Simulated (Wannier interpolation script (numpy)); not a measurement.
# The intrinsic spin Hall effect of LaSb

LaSb (space group Fm3̄m, No. 225); a = 6.490 Å. The run is an LDA calculation with spin–orbit coupling in the unnamed code; Wannier functions (4 × 4 × 4 k-points) carry it to the 56 × 56 × 56 points of the sum, with Fermi occupations at 300 K. The component σ^z_xy gives the flow along x of spin along z when the field points along y; the unit is (ħ/e) S/cm, and numbers given in ħ/2e are twice as large. In this cubic crystal one number holds for every such set of perpendicular axes, up to the sign.

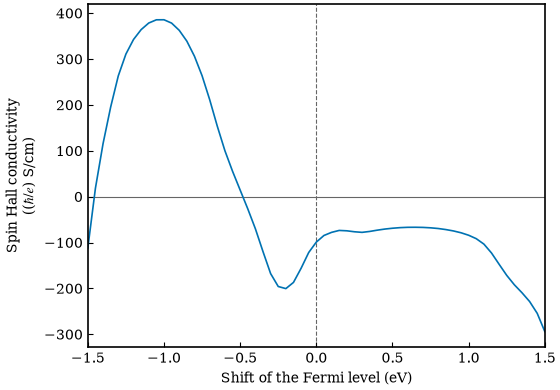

## Questions

1. What spin Hall conductivity does the plot give for the neutral crystal?
2. Does the sign change within the plot, and where?
3. Would a small change of filling matter?

## Answers

1. −99 (ħ/e) S/cm.
2. Yes, at about −1.45 and −0.50 eV.
3. Yes: within ±0.1 eV the value runs from −156 to −78 (ħ/e) S/cm.

Other potentials or Wannier functions can move such values by a tenth or more. Moving along the axis means filling or emptying the same bands, so it only hints at what an alloy would do. Only the intrinsic part is computed, which comes from the bands of the perfect crystal; scattering at impurities adds to it in experiment.

Run time: 36 s on 2 threads of Arm Neoverse V1, shared host (Wannier interpolation script, sums over meshes up to 56×56×56, LDA, spin-orbit, LaSb, 2 atoms, k-mesh 4×4×4, cutoff 420 eV). The earlier runs whose files it reads are not counted.
